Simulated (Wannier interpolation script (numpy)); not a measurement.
# Where the Berry curvature of ZrTi sits

ZrTi in the hexagonal space group P6̄m2, a = 3.109 Å and c = 4.920 Å. The curvature comes from a PBE run with spin–orbit coupling in Quantum ESPRESSO, interpolated by Wannier functions on 5 × 5 × 3 k-points. The map shows the x component of the Berry curvature of the filled states on the plane through Γ at right angles to x, over one repeat of the reciprocal lattice. Here x lies along a and z along c.

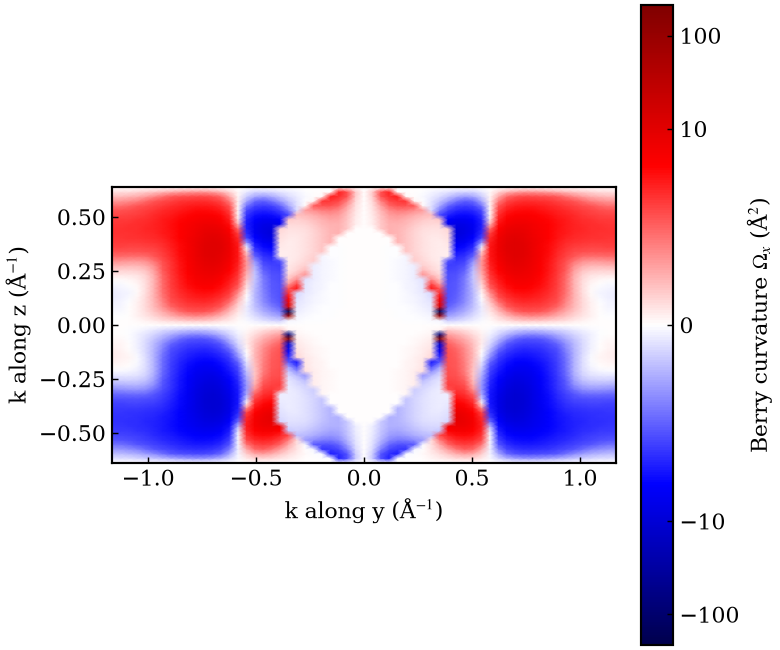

The curvature is uneven: 8 % of the points hold half of its total size. Sampled on 61 × 61 points, the values run from −210 to 210 Å², and the colour scale is logarithmic away from zero. The points lie 0.039 Å⁻¹ apart; finer structure doesn't show, so thin lines can break up into dashes, and the extremes depend on the spacing. Large values arise where a filled and an empty band nearly touch. The crystal isn't magnetic, so the curvature at −k is the negative of that at k and the sum over the zone vanishes: there is no anomalous Hall effect. The structure is taken as given: this run doesn't tell whether it is the form that the compound takes at room conditions.

Unless a measurement is named, the values are calculated.

Wall times in the study that this comes from, which may hold more runs than are used here (PBE, spin-orbit, ZrTi, 2 atoms, cutoff 966 eV), on shared hosts:

| program | run | k-mesh | hardware | wall time |
| --- | --- | --- | --- | --- |
| Quantum ESPRESSO's pw.x | SCF | 8×8×4 | 2 MPI ranks of Arm Neoverse N1 | 1.9 min |
| Quantum ESPRESSO's pw.x | states at fixed density | 5×5×3 | 2 MPI ranks of Arm Neoverse N1 | 6.4 min |
| Wannier interpolation script | sums over meshes up to 75×75×45 | 5×5×3 | 2 threads of Arm Neoverse N1 | 2.1 min |

Each time is that of one step. Some steps read the files of earlier runs, which need not all be listed here.
